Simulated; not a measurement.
# NiHO₂: magnetic order against temperature

NiHO₂, trigonal, space group P3m1 (No. 156); a = 2.979 Å and c = 4.579 Å. Classical Heisenberg spins (600 of them), simulated by Monte Carlo with exchange couplings computed with PBEsol with a Hubbard term (U − J = 6.0 eV on Ni, a chosen value on which the result depends).

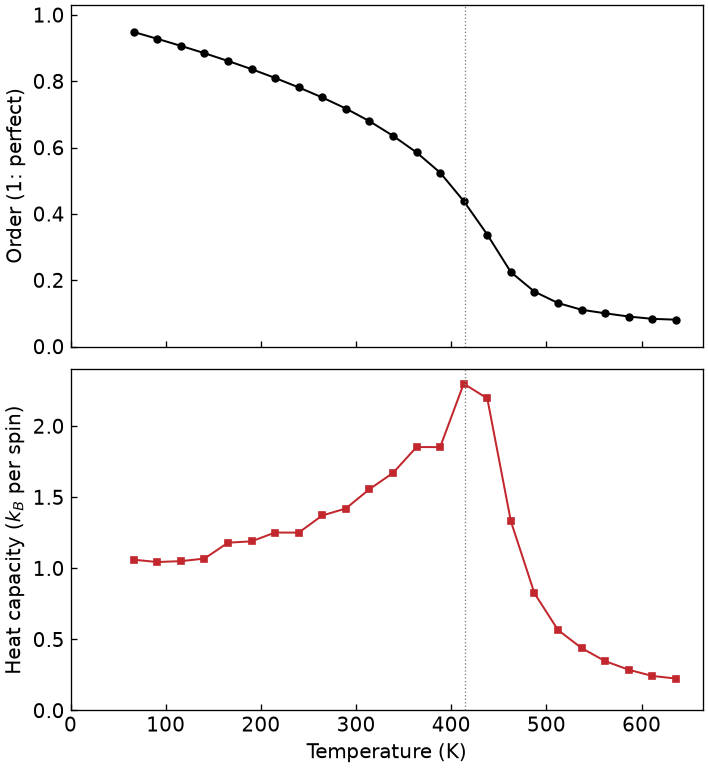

The heat capacity peaks near 415 K, where the ferromagnetic order breaks down. Mean-field theory with the same couplings puts the transition at 549 K, about 30 % higher, because it leaves out the fluctuations of neighbouring spins. Couplings and temperature belong to the order that was computed; the real material may order differently. Above the peak a little order remains because the simulated piece of crystal is finite, and the scatter of the points is statistical. Towards low temperature the heat capacity tends to one k_B per spin, not to zero: the spins are classical vectors.

The run says nothing on whether this crystal structure is the stable one.

Cost of the run (SCF, exchange couplings and bands, from a saved state, PBEsol+U, spin-polarised, NiHO2, 4 atoms, k-mesh 12×12×8, cutoff 420 eV): 6.2 min of wall time on 2 threads of Arm Neoverse V1, shared host. The earlier runs whose files it reads are not counted.
